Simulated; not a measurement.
**Geometry relaxation, with input and output: CH₇Si₂₄ (part 1 of 6)**

- system: CH₇Si₂₄ (slab, 32 atoms in the cell)
- method: DFT PBE+D3(BJ), scalar-relativistic, plane waves, PAW, spin-polarised

The structure derives from an entry of the Crystallography Open Database. The input holds or restrains some coordinates. Forces given for the steps count only the free coordinates.

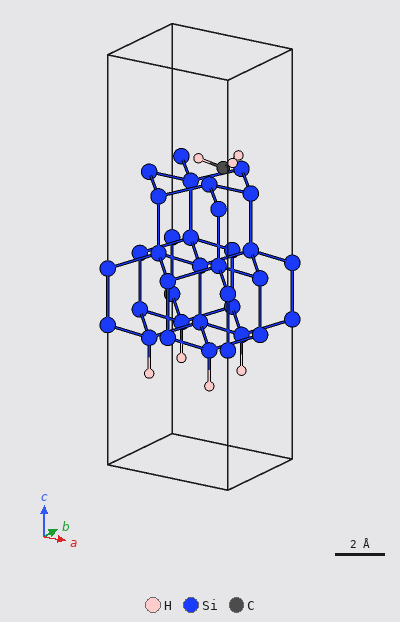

Fig. 1: The input geometry (ball-and-stick view of the cell of the calculation, with the vacuum cut short, seen slightly off an axis). An atom can appear more than once, as a periodic image.

### Input
```yaml
crystal:
  lattice:
    - [7.6671910561, 0.0, 0.0]
    - [-3.833595528, 6.6399822302, 0.0]
    - [0.0, 0.0, 27.9055666492]
  atoms:
    - { symbol: H, position: [0.6666666667, 0.3333333333, 0.3045987242] }
    - { symbol: H, position: [0.6666666667, 0.8333333333, 0.3045987242] }
    - { symbol: H, position: [0.1666666667, 0.3333333333, 0.3045987242] }
    - { symbol: H, position: [0.1666666667, 0.8333333333, 0.3045987242] }
    - { symbol: Si, position: [0.6666666667, 0.3333333333, 0.3579930888] }
    - { symbol: Si, position: [0.6666666667, 0.8333333333, 0.3579930888] }
    - { symbol: Si, position: [0.1666666667, 0.3333333333, 0.3579930888] }
    - { symbol: Si, position: [0.1666666667, 0.8333333333, 0.3579930888] }
    - { symbol: Si, position: [0.5, 0.5, 0.3860351429] }
    - { symbol: Si, position: [0.5, 0.0, 0.3860351429] }
    - { symbol: Si, position: [0.0, 0.5, 0.3860351429] }
    - { symbol: Si, position: [0.0, 0.0, 0.3860351429] }
    - { symbol: Si, position: [0.0, 0.5, 0.4702154402] }
    - { symbol: Si, position: [0.0, 0.0, 0.4702154402] }
    - { symbol: Si, position: [0.5, 0.5, 0.4702154402] }
    - { symbol: Si, position: [0.5, 0.0, 0.4702154402] }
    - { symbol: Si, position: [0.8333333333, 0.6666666667, 0.4979021582] }
    - { symbol: Si, position: [0.8333333333, 0.1666666667, 0.4979021582] }
    - { symbol: Si, position: [0.3333333333, 0.6666666667, 0.4979021582] }
    - { symbol: Si, position: [0.3333333333, 0.1666666667, 0.4979021582] }
    - { symbol: Si, position: [0.3333333333, 0.6666666667, 0.5825971329] }
    - { symbol: Si, position: [0.3333333333, 0.1666666667, 0.5825971329] }
    - { symbol: Si, position: [0.8333333333, 0.6666666667, 0.5825971329] }
    - { symbol: Si, position: [0.8333333333, 0.1666666667, 0.5825971329] }
    - { symbol: Si, position: [0.1666666667, 0.8333333333, 0.6052651626] }
    - { symbol: Si, position: [0.1666666667, 0.3333333333, 0.6052651626] }
    - { symbol: Si, position: [0.6666666667, 0.8333333333, 0.6052651626] }
    - { symbol: Si, position: [0.6666666667, 0.3333333333, 0.6052651626] }
    - { symbol: C, position: [-0.0833333333, 0.0833333333, 0.651134147], spin: 1.0 }
    - { symbol: H, position: [-0.2339682099, -0.0207644706, 0.6644935588] }
    - { symbol: H, position: [0.0207644706, 0.0367962608, 0.6644935588] }
    - { symbol: H, position: [-0.0367962608, 0.2339682099, 0.6644935588] }
basis:
  ecutwfc: 420
kpoints:
  mp_grid: { grid: [6, 6, 1] }
hamiltonian:
  xc: pbe
  dispersion: d3bj
scf:
  occupations: { method: gaussian, width: 0.05 }
output:
  forces: true
  eigenvalues: true
  populations: true
  write_density: true
  write_potential: true
  elf: true
  volumetric_format: npy
magnetization:
  spin_polarized: true
relax:
  adjacent_minimum: "off"
  f_tol: 0.03
  max_steps: 70
  constraints: [{ sites: [0, 1, 2, 3, 4, 5, 6, 7, 8, 9, 10, 11] }]
efield:
  axis: 3
  dipole_correction: true
```

Machine: 4 threads of AMD EPYC (Zen 5), 128 GiB of memory available, shared host.

Run as:
```bash
dft run input.yaml --threads 4 --pin off --max-ram 10240MiB --backend cpu --events-out ev --progress --plain --runs-dir out
```

### The program's output
```
Engine: dft, x86_64-unknown-linux-gnu
Pseudopotentials: kind: paw
Pseudopotential: H, paw, valence charge 1, recommended cutoff 420 eV (normal), H.paw
Pseudopotential: Si, paw, valence charge 4, recommended cutoff 420 eV (normal), Si.paw
Pseudopotential: C, paw, valence charge 4, recommended cutoff 420 eV (normal), C.paw
Functional definition: PBE
  parameter kappa = 0.804
  parameter beta = 0.06672455060314922
  exchange = pbe_x(kappa = kappa, mu = beta*pi^2/3)
  correlation = pbe_c(beta = beta)
Crystal: 32 atoms, lattice volume = 1420.673 Å³
Basis set: ecut = 420 eV, 27735 PW (Γ), exchange–correlation on 108×108×384 points (8 copies of the dense FFT grid, shifted against one another)
Bands: 86, of which v1, the nominal top of the filled ones, is band 54 counted from 1 (53 counted from 0)
Symmetry: 1 space group operations
k-points: 20 of 36 (time reversal used)
Non-local potential: H, projectors of the file, l = 0: 2, l = 1: 1
Non-local potential: Si, projectors of the file, l = 0: 2, l = 1: 2, l = 2: 2
Non-local potential: C, projectors of the file, l = 0: 2, l = 1: 2, l = 2: 1
PAW form: soft (Blöchl's): semilocal exchange-correlation on the pseudo side does not see the compensation charge
PAW one-centre angular grid: H, 110 points (default); XC on 64 Gauss nodes
PAW one-centre angular grid: Si, 110 points (default); XC on 64 Gauss nodes
PAW one-centre angular grid: C, 110 points (default); XC on 64 Gauss nodes
Initial density: superposition of atomic densities (neutral atoms: chi_scale 0, normalization atom)
Starting moments: Σ|m| = 1 μB on 1 of 32 sites
Initial wavefunctions: pseudopotential atomic-orbital guess
Functional: x = pbe(κ = 0.804, μ = 0.2195149727645171), c = pbe(β = 0.06672455060314922)
SCF iter   1: F=—  HF=-15626.545006 eV  |F-HF|=—  |Δ(HF+E_count)|=         —  Δρ=2.10e-2 (↑1.74e-2 ↓2.10e-2)  dr2=2.33e1  dr2_m=2.19e-1  M=0.162 μB ∫|m|=0.393 μB  β_m=0.30  ethr=3.10e-3  p=0.000 e·Å  D=3.89e-9 V/Å  ΔV_dip=-0.00 eV  dr2_dipole=1.07e-1  V_vac-E_F(+/−)=6.23/6.23 eV  ⟨swp⟩=8.1  Hψ=19799  notcnv=0  defer=432
efield: sawtooth ramp at fractional position 0.9345 (placed from the atoms, in the widest stretch of the axis that holds none; the zero of the levels goes with the place), width 0.1000; the density the first Hamiltonian is built on has a dipole p = 0.000 e·Å; the dipole correction subtracts the counter field D = 3.89e-9 V/Å, which shifts the + side's vacuum level by -0.00 eV against the − side's; the planar-averaged density in the ramp window peaks in size at 4.9e-7 e/Å³
preconditioner: auto → LDOS  [metal: Δε(μ)=0.001 eV  Ē_g=8.502 eV  σ=0.050 eV  W_gap=0.02  n_scr=134 (ndim 8)  ℏωp=10.1 eV  f_vac=0.553  D(μ)=7.86/eV (n_scr^D=26)]
spin=Collinear: LDOS preconditioning applied to the charge; magnetization (m = ρ↑ − ρ↓) channel mixes plain (no charge-response kernel on spin).
SCF iter   2: F=—  HF=-15623.215315 eV  |F-HF|=—  |Δ(HF+E_count)|=    3.33e0  Δρ=1.41e-2 (↑1.16e-2 ↓1.41e-2)  dr2=1.08e1  dr2_m=1.07e-1  M=0.139 μB ∫|m|=0.340 μB  β_m=0.30  ethr=3.10e-3  p=-0.056 e·Å  D=-7.13e-3 V/Å  ΔV_dip=0.20 eV  dr2_dipole=1.20e-1  V_vac-E_F(+/−)=5.65/5.45 eV  ⟨swp⟩=2.1  Hψ=6380  notcnv=0  defer=889  κ⁻¹=1.0e0(r=1)
SCF iter   3: F=—  HF=-15620.609155 eV  |F-HF|=—  |Δ(HF+E_count)|=    2.61e0  Δρ=3.61e-3 (↑3.61e-3 ↓3.20e-3)  dr2=5.79e-1  dr2_m=5.31e-2  M=0.272 μB ∫|m|=0.349 μB  β_m=0.30  ethr=3.10e-3  p=-0.099 e·Å  D=-1.26e-2 V/Å  ΔV_dip=0.35 eV  dr2_dipole=7.05e-2  V_vac-E_F(+/−)=4.39/4.04 eV  ⟨swp⟩=3.0  Hψ=5172  notcnv=0  defer=889  κ⁻¹=3.8e-3(r=2)
SCF iter   4: F=—  HF=-15620.611938 eV  |F-HF|=—  |Δ(HF+E_count)|=   2.78e-3  Δρ=2.43e-3 (↑1.55e-3 ↓2.43e-3)  dr2=2.65e-1  dr2_m=3.04e-2  M=0.243 μB ∫|m|=0.327 μB  β_m=0.30  ethr=5.41e-4  p=-0.009 e·Å  D=-1.09e-3 V/Å  ΔV_dip=0.03 eV  dr2_dipole=2.82e-2  V_vac-E_F(+/−)=4.31/4.28 eV  ⟨swp⟩=2.1  Hψ=6387  notcnv=0  defer=1016  κ⁻¹=2.2e-3(r=3)
SCF iter   5: F=—  HF=-15620.608394 eV  |F-HF|=—  |Δ(HF+E_count)|=   3.54e-3  Δρ=1.58e-3 (↑1.09e-3 ↓1.58e-3)  dr2=8.51e-2  dr2_m=1.78e-2  M=0.246 μB ∫|m|=0.322 μB  β_m=0.30  ethr=2.48e-4  p=0.035 e·Å  D=4.45e-3 V/Å  ΔV_dip=-0.12 eV  dr2_dipole=1.01e-2  V_vac-E_F(+/−)=4.12/4.24 eV  ⟨swp⟩=2.0  Hψ=3301  notcnv=0  defer=1016  κ⁻¹=5.2e-4(r=4)
SCF iter   6: F=—  HF=-15620.610816 eV  |F-HF|=—  |Δ(HF+E_count)|=   2.42e-3  Δρ=9.84e-4 (↑9.26e-4 ↓9.84e-4)  dr2=8.41e-3  dr2_m=1.06e-2  M=0.242 μB ∫|m|=0.317 μB  β_m=0.30  ethr=7.96e-5  p=0.077 e·Å  D=9.78e-3 V/Å  ΔV_dip=-0.27 eV  dr2_dipole=1.13e-3  V_vac-E_F(+/−)=3.98/4.26 eV  ⟨swp⟩=2.2  Hψ=4496  notcnv=0  defer=1016  κ⁻¹=3.5e-5(r=5)
SCF iter   7: F=—  HF=-15620.615104 eV  |F-HF|=—  |Δ(HF+E_count)|=   4.29e-3  Δρ=7.36e-4 (↑7.36e-4 ↓7.20e-4)  dr2=3.33e-3  dr2_m=6.62e-3  M=0.242 μB ∫|m|=0.323 μB  β_m=1.20  ethr=7.86e-6  p=0.083 e·Å  D=1.06e-2 V/Å  ΔV_dip=-0.30 eV  dr2_dipole=4.39e-4  V_vac-E_F(+/−)=3.97/4.27 eV  ⟨swp⟩=1.9  Hψ=4799  notcnv=0  defer=1016
Mixer restart at iter 7: flushing history
spin-set hold released at iteration 7 (site moments contracting): the magnetisation degrees of freedom join the quasi-Newton model from the next iteration; the mixer history was flushed
SCF iter   8: F=—  HF=-15620.623240 eV  |F-HF|=—  |Δ(HF+E_count)|=   8.14e-3  Δρ=2.78e-4 (↑2.46e-4 ↓2.78e-4)  dr2=2.98e-3  dr2_m=7.05e-4  M=0.257 μB ∫|m|=0.383 μB  β_m=0.34  ethr=3.11e-6  p=0.082 e·Å  D=1.05e-2 V/Å  ΔV_dip=-0.29 eV  dr2_dipole=4.82e-4  V_vac-E_F(+/−)=3.97/4.26 eV  ⟨swp⟩=2.4  Hψ=4604  notcnv=0  defer=1016
density mixer auto → msr1: a metal under ldos (density of states about μ 0.48 of a free-electron gas's, 134 screened modes)
SCF iter   9: F=—  HF=-15620.624790 eV  |F-HF|=—  |Δ(HF+E_count)|=   1.55e-3  Δρ=2.78e-4 (↑2.33e-4 ↓2.78e-4)  dr2=2.55e-3  dr2_m=7.28e-4  M=0.270 μB ∫|m|=0.438 μB  β_m=0.67  ethr=2.79e-6  p=0.082 e·Å  D=1.05e-2 V/Å  ΔV_dip=-0.29 eV  dr2_dipole=4.56e-4  V_vac-E_F(+/−)=3.97/4.26 eV  ⟨swp⟩=2.0  Hψ=3362  notcnv=0  defer=1016
SCF iter  10: F=—  HF=-15620.634932 eV  |F-HF|=—  |Δ(HF+E_count)|=   1.01e-2  Δρ=3.88e-4 (↑3.27e-4 ↓3.88e-4)  dr2=2.65e-3  dr2_m=1.56e-3  M=0.307 μB ∫|m|=0.768 μB  β_m=0.61  ethr=2.38e-6  p=0.086 e·Å  D=1.10e-2 V/Å  ΔV_dip=-0.31 eV  dr2_dipole=3.90e-4  V_vac-E_F(+/−)=3.96/4.26 eV  ⟨swp⟩=3.0  Hψ=4720  notcnv=0  defer=1016
SCF iter  11: F=-15620.650536 eV  HF=-15620.651567 eV  |F-HF|=1.03e-3  |Δ(HF+E_count)|=   1.66e-2  Δρ=4.22e-4 (↑4.22e-4 ↓3.94e-4)  dr2=7.08e-3  dr2_m=1.81e-3  M=0.254 μB ∫|m|=1.120 μB  β_m=0.92  ethr=2.38e-6  p=0.091 e·Å  D=1.16e-2 V/Å  ΔV_dip=-0.32 eV  dr2_dipole=6.10e-4  V_vac-E_F(+/−)=3.94/4.26 eV  ⟨swp⟩=3.5  Hψ=6235  notcnv=0  defer=1016
SCF iter  12: F=-15620.649835 eV  HF=-15620.647962 eV  |F-HF|=1.87e-3  |Δ(HF+E_count)|=   3.60e-3  Δρ=4.19e-4 (↑4.19e-4 ↓3.73e-4)  dr2=3.88e-3  dr2_m=1.86e-3  M=0.259 μB ∫|m|=1.051 μB  β_m=0.96  ethr=2.38e-6  p=0.090 e·Å  D=1.15e-2 V/Å  ΔV_dip=-0.32 eV  dr2_dipole=3.78e-4  V_vac-E_F(+/−)=3.94/4.26 eV  ⟨swp⟩=2.3  Hψ=4392  notcnv=0  defer=1010
SCF iter  13: F=-15620.652936 eV  HF=-15620.652412 eV  |F-HF|=5.23e-4  |Δ(HF+E_count)|=   4.45e-3  Δρ=4.45e-4 (↑4.45e-4 ↓3.57e-4)  dr2=5.61e-3  dr2_m=1.83e-3  M=0.209 μB ∫|m|=1.128 μB  β_m=0.98  ethr=2.38e-6  p=0.092 e·Å  D=1.17e-2 V/Å  ΔV_dip=-0.33 eV  dr2_dipole=3.18e-4  V_vac-E_F(+/−)=3.93/4.26 eV  ⟨swp⟩=2.2  Hψ=4018  notcnv=0  defer=1010
SCF iter  14: F=-15620.654776 eV  HF=-15620.655340 eV  |F-HF|=5.64e-4  |Δ(HF+E_count)|=   2.93e-3  Δρ=4.47e-4 (↑4.47e-4 ↓3.45e-4)  dr2=6.67e-3  dr2_m=1.73e-3  M=0.190 μB ∫|m|=1.179 μB  β_m=0.51  ethr=2.38e-6  p=0.093 e·Å  D=1.18e-2 V/Å  ΔV_dip=-0.33 eV  dr2_dipole=3.30e-4  V_vac-E_F(+/−)=3.93/4.26 eV  ⟨swp⟩=2.0  Hψ=2668  notcnv=0  defer=1008
SCF iter  15: F=-15620.659904 eV  HF=-15620.658240 eV  |F-HF|=1.66e-3  |Δ(HF+E_count)|=   2.90e-3  Δρ=3.81e-4 (↑3.81e-4 ↓3.14e-4)  dr2=3.05e-3  dr2_m=1.42e-3  M=0.162 μB ∫|m|=1.225 μB  β_m=0.35  ethr=2.38e-6  p=0.095 e·Å  D=1.21e-2 V/Å  ΔV_dip=-0.34 eV  dr2_dipole=1.06e-4  V_vac-E_F(+/−)=3.93/4.27 eV  ⟨swp⟩=2.3  Hψ=4091  notcnv=0  defer=1008
SCF iter  16: F=-15620.662549 eV  HF=-15620.659404 eV  |F-HF|=3.14e-3  |Δ(HF+E_count)|=   1.16e-3  Δρ=3.12e-4 (↑3.12e-4 ↓2.93e-4)  dr2=2.48e-4  dr2_m=1.17e-3  M=0.110 μB ∫|m|=1.223 μB  β_m=0.16  ethr=2.38e-6  p=0.094 e·Å  D=1.19e-2 V/Å  ΔV_dip=-0.33 eV  dr2_dipole=1.76e-5  V_vac-E_F(+/−)=3.94/4.27 eV  ⟨swp⟩=2.5  Hψ=4683  notcnv=0  defer=1007
SCF iter  17: F=-15620.664943 eV  HF=-15620.663169 eV  |F-HF|=1.77e-3  |Δ(HF+E_count)|=   3.76e-3  Δρ=2.95e-4 (↑2.95e-4 ↓2.50e-4)  dr2=8.55e-4  dr2_m=9.05e-4  M=0.033 μB ∫|m|=1.296 μB  β_m=0.66  ethr=2.32e-7  p=0.095 e·Å  D=1.21e-2 V/Å  ΔV_dip=-0.34 eV  dr2_dipole=1.46e-6  V_vac-E_F(+/−)=3.94/4.28 eV  ⟨swp⟩=3.9  Hψ=7001  notcnv=0  defer=1007
SCF iter  18: F=-15620.669083 eV  HF=-15620.669787 eV  |F-HF|=7.04e-4  |Δ(HF+E_count)|=   6.62e-3  Δρ=1.25e-4 (↑1.17e-4 ↓1.25e-4)  dr2=1.21e-3  dr2_m=1.23e-4  M=0.018 μB ∫|m|=1.496 μB  β_m=0.83  ethr=2.32e-7  p=0.099 e·Å  D=1.25e-2 V/Å  ΔV_dip=-0.35 eV  dr2_dipole=7.37e-5  V_vac-E_F(+/−)=3.92/4.27 eV  ⟨swp⟩=4.0  Hψ=7370  notcnv=0  defer=1007
SCF iter  19: F=-15620.668889 eV  HF=-15620.668042 eV  |F-HF|=8.46e-4  |Δ(HF+E_count)|=   1.74e-3  Δρ=1.83e-4 (↑1.57e-4 ↓1.83e-4)  dr2=2.45e-4  dr2_m=3.65e-4  M=0.010 μB ∫|m|=1.603 μB  β_m=0.92  ethr=2.32e-7  p=0.103 e·Å  D=1.32e-2 V/Å  ΔV_dip=-0.37 eV  dr2_dipole=7.81e-6  V_vac-E_F(+/−)=3.91/4.28 eV  ⟨swp⟩=4.0  Hψ=7358  notcnv=0  defer=1007
SCF iter  20: F=-15620.670054 eV  HF=-15620.670215 eV  |F-HF|=1.61e-4  |Δ(HF+E_count)|=   2.17e-3  Δρ=3.01e-5 (↑3.01e-5 ↓2.57e-5)  dr2=1.93e-4  dr2_m=1.34e-6  M=0.032 μB ∫|m|=1.522 μB  β_m=0.73  ethr=2.29e-7  p=0.102 e·Å  D=1.30e-2 V/Å  ΔV_dip=-0.36 eV  dr2_dipole=2.84e-7  V_vac-E_F(+/−)=3.91/4.27 eV  ⟨swp⟩=3.9  Hψ=6763  notcnv=0  defer=1007
SCF iter  21: F=-15620.670031 eV  HF=-15620.669963 eV  |F-HF|=6.83e-5  |Δ(HF+E_count)|=   2.51e-4  Δρ=5.24e-5 (↑5.24e-5 ↓5.17e-5)  dr2=2.84e-5  dr2_m=3.38e-5  M=0.046 μB ∫|m|=1.492 μB  β_m=0.64  ethr=1.80e-7  p=0.103 e·Å  D=1.31e-2 V/Å  ΔV_dip=-0.37 eV  dr2_dipole=6.65e-6  V_vac-E_F(+/−)=3.91/4.28 eV  ⟨swp⟩=3.0  Hψ=4864  notcnv=0  defer=1007
SCF iter  22: F=-15620.670162 eV  HF=-15620.670153 eV  |F-HF|=8.60e-6  |Δ(HF+E_count)|=   1.90e-4  Δρ=2.15e-5 (↑2.15e-5 ↓1.87e-5)  dr2=7.30e-6  dr2_m=4.91e-6  M=0.038 μB ∫|m|=1.511 μB  β_m=0.74  ethr=2.10e-8  p=0.102 e·Å  D=1.30e-2 V/Å  ΔV_dip=-0.36 eV  dr2_dipole=3.13e-7  V_vac-E_F(+/−)=3.91/4.27 eV  ⟨swp⟩=32.6  Hψ=49875  notcnv=0
SCF iter  23: F=-15620.670181 eV  HF=-15620.670182 eV  |F-HF|=7.58e-7  |Δ(HF+E_count)|=   2.85e-5  Δρ=5.27e-6 (↑5.27e-6 ↓4.50e-6)  dr2=1.61e-6  dr2_m=2.29e-7  M=0.034 μB ∫|m|=1.524 μB  β_m=0.66  ethr=6.83e-9  p=0.103 e·Å  D=1.31e-2 V/Å  ΔV_dip=-0.36 eV  dr2_dipole=2.14e-7  V_vac-E_F(+/−)=3.91/4.28 eV  ⟨swp⟩=18.9  Hψ=36664  notcnv=0
SCF iter  24: F=-15620.670182 eV  HF=-15620.670182 eV  |F-HF|=3.44e-7  |Δ(HF+E_count)|=   2.32e-7  Δρ=3.94e-6 (↑3.94e-6 ↓3.08e-6)  dr2=1.86e-7  dr2_m=1.49e-7  M=0.034 μB ∫|m|=1.524 μB  β_m=0.66  ethr=1.50e-9  p=0.102 e·Å  D=1.30e-2 V/Å  ΔV_dip=-0.36 eV  dr2_dipole=2.64e-9  V_vac-E_F(+/−)=3.91/4.27 eV  ⟨swp⟩=14.7  Hψ=24680  notcnv=0
SCF iter  25: F=-15620.670183 eV  HF=-15620.670183 eV  |F-HF|=1.72e-8  |Δ(HF+E_count)|=   7.86e-7  Δρ=1.02e-6 (↑1.02e-6 ↓8.54e-7)  dr2=3.51e-8  dr2_m=9.54e-9  M=0.035 μB ∫|m|=1.523 μB  ethr=1.74e-10  p=0.102 e·Å  D=1.30e-2 V/Å  ΔV_dip=-0.36 eV  dr2_dipole=1.30e-10  V_vac-E_F(+/−)=3.91/4.27 eV  ⟨swp⟩=14.5  Hψ=27104  notcnv=0
at 2 of the mixer's solves, the last at iteration 17, it left a direction of its history that read negative out of its fit and stepped the other way along it
SCF 1 converged in 25 iterations: F = -15620.670183 eV  dr2 = 3.51e-8
  greatest PAW one-centre occupation: 0.667 electrons in one spin orbital (limit 2), on the Si atom at site 24 (counted from 0), in its partial waves of l = 0
relax step   1: F+E_penalty+E_count = -15620.67018262 eV  Δ(F+E_penalty+E_count) = +0.000e0 eV  max|allowed force component| = 1.279e0 eV/Å  Δτ_max = 0.0000 Å  (25 SCF iters, dr2 threshold 2.25e-5 eV, accepted)
Initial density: handed on by an earlier stage of this run
Starting moments: Σ|m| = 1 μB on 1 of 32 sites; this step starts from the density that it was given
Initial wavefunctions: those handed on with the density
iter 1 solved again at ethr=4.39e-4 eV; its pass at ethr=3.10e-3 eV (dr2=4.70e-1 eV) is discarded
```

Run time: the PBE+D3(BJ) relaxation behind this (32 atoms in its input) needed 32 min on 4 threads of AMD EPYC 9R45 (Zen 5). The machine was shared, so the time is rough. The program was a development build.
